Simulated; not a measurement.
**AlClO (quintet): one geometry, many settings**

Aim: run AlClO (quintet) at one geometry under a spread of methods and options, and see what each costs and gives.

The runs use an electronic-structure code, Gaussian basis; the settings change from run to run.

36 further runs of the same task are left out: 11 for a known fault of the program, 12 that didn't finish, 13 set aside as unsound or not needed.

## Step 1: What is computed

The geometry is a PBE0/def2-TZVP stationary point (not a proven minimum) of the parent state, kept for this charge and spin.

3 atoms, charge 0, spin multiplicity 5.

Atoms are counted from 1 here; the program's logs count them from 0.

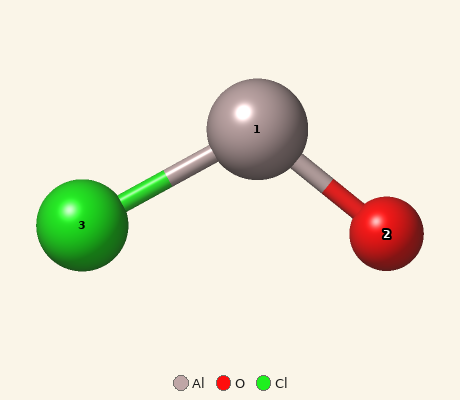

The structure; aluminium light grey, oxygen red, chlorine green; atoms are numbered from 1 in the order of the file.

## Step 2: CCSD(T) on ROHF/cc-pVDZ

Contents of in.yaml:

```yaml
crystal:
  periodic: [false, false, false]
  atoms:
    - {symbol: Al, position_ang: [0.000000, -0.618067, 0.625527]}
    - {symbol: O, position_ang: [0.000000, 0.622582, 1.860209]}
    - {symbol: Cl, position_ang: [0.000000, 0.189419, -1.315542]}
basis:
  gaussian: {orbitals: cc-pVDZ}
magnetization: {spin_polarized: false, initial_magnetization: 4}
correlation: {method: ccsd_t, electrons: outside_noble_gas}
scf: {omitted_lower_state_checks: [cluster_reference]}
```

The run is started by

```sh
dft run in.yaml --threads 1 --pin off --events-out ev --progress --plain --max-ram 2393MiB
```

What it wrote, shortened:

```text
Functional definition: HF
  name "HF"
  cite "Fock, Z. Phys. 61, 126 (1930) doi:10.1007/BF01340294"
  parent pbe
[...]
503 factors; integrals over basis functions are off by at most 4.2e-4 eV
[...]
mean field -21119.91448238 eV, -776.1425416353 hartree, gradient 1.6e-6 eV, S^2 6.000000; 15 other end points of the search recorded, 0 dependent functions left out
11 core orbitals not correlated: weight in the atoms' cores, before any rotation towards them, 1.000 or more for the frozen orbitals, at most 0.000 for the correlated occupied ones
reference -21119.91448238 eV, -776.1425416353 hartree; 10, 6 occupied and 29, 33 virtual orbitals, 503 factors
second order -7.24188377 eV of doubles, -0.12245204 eV of singles
cycle   1  -8.00864968 eV  change   -6.4e-1 eV  update   6.5e-2
[...]
cycle  21  -8.29926436 eV  change    1.3e-5 eV  update   1.6e-5
perturbative correction -0.18508578 eV, -0.0068017771 hartree
Total energy: -21128.39883252 eV, -776.4543357520 hartree
Checks for a lower state left out: cluster_reference
```

It took 19 s on 1 thread of Intel Xeon at 2.50GHz, shared host.

From the report: correlation -8.4844 eV; T1 0.043; largest double amplitude 0.03.

## Step 3: BCCD on ROHF/def2-SVP

Contents of in.yaml:

```yaml
crystal:
  periodic: [false, false, false]
  atoms:
    - {symbol: Al, position_ang: [0.000000, -0.618067, 0.625527]}
    - {symbol: O, position_ang: [0.000000, 0.622582, 1.860209]}
    - {symbol: Cl, position_ang: [0.000000, 0.189419, -1.315542]}
basis:
  gaussian: {orbitals: def2-SVP}
magnetization: {spin_polarized: false, initial_magnetization: 4}
correlation: {method: bccd, electrons: outside_noble_gas, diis_vectors: 4}
output: {forces: true}
```

Launched as before.

What it wrote, shortened:

```text
Functional definition: HF
  name "HF"
  cite "Fock, Z. Phys. 61, 126 (1930) doi:10.1007/BF01340294"
  parent pbe
[...]
445 factors; integrals over basis functions are off by at most 8.1e-4 eV
[...]
mean field -21111.80351925 eV, -775.8444692381 hartree, gradient 3.0e-6 eV, S^2 6.000000; 20 other end points of the search recorded, 0 dependent functions left out
[...]
determinant -21111.80351925 eV, -775.8444692381 hartree, with singles and doubles -21120.01562241 eV, -776.1462584629 hartree
determinant -21110.74511253 eV, -775.8055735083 hartree, with singles and doubles -21119.49873203 eV, -776.1272630916 hartree
determinant -21110.74367435 eV, -775.8055206563 hartree, with singles and doubles -21119.46385582 eV, -776.1259814147 hartree
determinant -21110.73402949 eV, -775.8051662143 hartree, with singles and doubles -21119.59022197 eV, -776.1306252851 hartree
[...]
determinant -21110.37009050 eV, -775.7917917032 hartree, with singles and doubles -21119.98260867 eV, -776.1450452304 hartree
11 core orbitals not correlated: weight in the atoms' cores, before any rotation towards them, 1.000 or more for the frozen orbitals, at most 0.000 for the correlated occupied ones
reference -21111.80351925 eV, -775.8444692381 hartree; 10, 6 occupied and 29, 33 virtual orbitals, 445 factors
second order -7.17413690 eV of doubles, -0.12755620 eV of singles
cycle   1  -8.21242164 eV  change    3.5e-2 eV  update   2.8e-2
[...]
cycle  33  -8.21913803 eV  change    8.0e-9 eV  update   5.1e-7
[...]
Total energy: -21120.02265728 eV, -776.1465169896 hartree
Atom 0 at     0.000000    -0.618067     0.625527 Å, force     0.000000    -5.247983    -3.300631 eV/Å
Atom 1 at     0.000000     0.622582     1.860209 Å, force     0.000000     4.546945     3.666187 eV/Å
Atom 2 at     0.000000     0.189419    -1.315542 Å, force    -0.000000     0.701037    -0.365555 eV/Å
Dipole moment:     0.000000     0.276332     0.601990 e Å
```

Wall time 81 s (1 thread of Intel Xeon at 2.50GHz, shared host).

From the report: correlation -8.2191 eV; largest double amplitude 0.04.

## Step 4: BCCD on ROHF/def2-SVP

in.yaml: that of step 3 with these lines changed.

```diff
@@ -9,3 +9,3 @@
 magnetization: {spin_polarized: false, initial_magnetization: 4}
-correlation: {method: bccd, electrons: outside_noble_gas, diis_vectors: 4}
-output: {forces: true}
+correlation: {method: bccd, electrons: outside_noble_gas}
+scf: {lower_state_search: light}
```

Launched as before.

What it wrote, shortened:

```text
Functional definition: HF
  name "HF"
  cite "Fock, Z. Phys. 61, 126 (1930) doi:10.1007/BF01340294"
  parent pbe
[...]
445 factors; integrals over basis functions are off by at most 8.1e-4 eV
[...]
mean field -21111.80351925 eV, -775.8444692381 hartree, gradient 3.0e-6 eV, S^2 6.000000; 20 other end points of the search recorded, 0 dependent functions left out
[...]
determinant -21111.80351925 eV, -775.8444692381 hartree, with singles and doubles -21120.01562241 eV, -776.1462584629 hartree
determinant -21110.74511253 eV, -775.8055735083 hartree, with singles and doubles -21119.49873203 eV, -776.1272630916 hartree
determinant -21110.74367435 eV, -775.8055206563 hartree, with singles and doubles -21119.46385582 eV, -776.1259814147 hartree
determinant -21110.73402949 eV, -775.8051662143 hartree, with singles and doubles -21119.59022197 eV, -776.1306252851 hartree
[...]
determinant -21111.80351925 eV, -775.8444692381 hartree, with singles and doubles -21120.05140059 eV, -776.1475732865 hartree
determinant -21110.74511253 eV, -775.8055735083 hartree, with singles and doubles -21119.46437883 eV, -776.1260006349 hartree
determinant -21110.73402949 eV, -775.8051662143 hartree, with singles and doubles -21119.82048861 eV, -776.1390874281 hartree
determinant -21110.37009050 eV, -775.7917917032 hartree, with singles and doubles -21119.98260867 eV, -776.1450452304 hartree
11 core orbitals not correlated: weight in the atoms' cores, before any rotation towards them, 1.000 or more for the frozen orbitals, at most 0.000 for the correlated occupied ones
reference -21111.80351925 eV, -775.8444692381 hartree; 10, 6 occupied and 29, 33 virtual orbitals, 445 factors
second order -7.17413690 eV of doubles, -0.12755620 eV of singles
cycle   1  -8.21242161 eV  change    3.5e-2 eV  update   2.8e-2
[...]
cycle  19  -8.21913344 eV  change   -2.3e-6 eV  update   1.8e-5
Total energy: -21120.02265270 eV, -776.1465168210 hartree
```

Wall time 71 s (1 thread of Intel Xeon at 2.50GHz, shared host).

From the report: correlation -8.2191 eV; largest double amplitude 0.04.

## Step 5: The runs in one table

```csv
level,correlated,functions,energy (eV),time
CCSD(T) on ROHF/cc-pVDZ,outside noble gas,50,-21128.3988,19 s
BCCD on ROHF/def2-SVP,outside noble gas,50,-21120.0227,81 s
BCCD on ROHF/def2-SVP,outside noble gas,50,-21120.0227,71 s
```

## Step 6: Summary of results

| quantity | value |
| --- | --- |
| runs | 3 |
| quickest | CCSD(T) on ROHF/cc-pVDZ, 19 s |
| slowest | BCCD on ROHF/def2-SVP, 81 s |

In words: Total energies in different bases, with other cores or another treatment of relativity can't be set against each other. BCCD on ROHF/def2-SVP took 4 times as long as CCSD(T) on ROHF/cc-pVDZ; the jobs differ in more than the method.
